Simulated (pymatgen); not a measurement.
# Simulated X-ray powder pattern of NaCoO₂

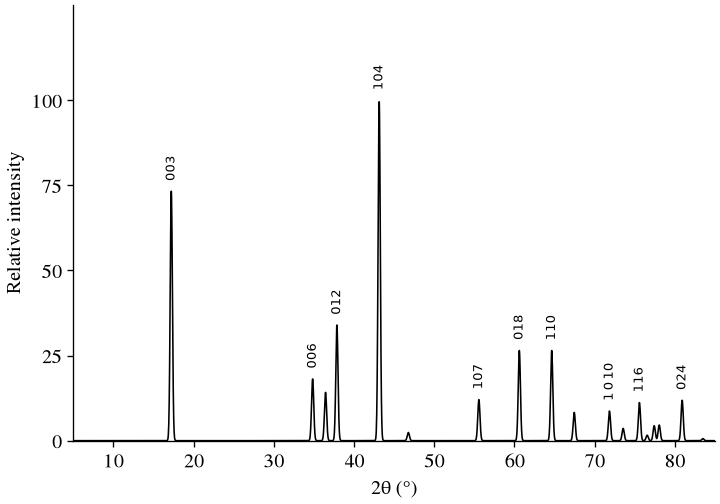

NaCoO₂ (space group R3̄m, No. 166), a = 2.881 Å and c = 15.440 Å (computed by DFT). The X-ray powder pattern was calculated from the crystal structure from 5° to 85° for Cu Kα₁ radiation (1.5406 Å) (kinematic theory, neutral, spherical atoms, the atoms at rest). Lines under 0.5 % of the strongest are left out. Each line is drawn as a peak 0.32° wide.

The highest line, (104), stands at 2θ = 43.13° (d = 2.096 Å). The next strongest, (003) at 17.21°, reaches 73 % of it. The first line, (003) at 17.21°, comes from the widest-spaced planes that reflect noticeably, 5.147 Å apart. Beyond 53° no line exceeds 27 %; atomic scattering factors for X-rays fall with angle.

The nine strongest lines:

| 2θ (°) | d (Å) | hkl | planes | relative intensity |
| --- | --- | --- | --- | --- |
| 17.21 | 5.147 | 003 | 2 | 73 |
| 34.84 | 2.573 | 006 | 2 | 18 |
| 36.44 | 2.463 | 101 | 6 | 14 |
| 37.86 | 2.374 | 012 | 6 | 34 |
| 43.13 | 2.096 | 104 | 6 | 100 |
| 55.56 | 1.653 | 107 | 6 | 12 |
| 60.60 | 1.527 | 018 | 6 | 27 |
| 64.64 | 1.441 | 110 | 6 | 26 |
| 80.91 | 1.187 | 024 | 6 | 12 |

Cost of the run (pymatgen, X-ray powder pattern, NaCoO2): 5.2 s of wall time on 1 thread of Arm Neoverse N1, shared host.
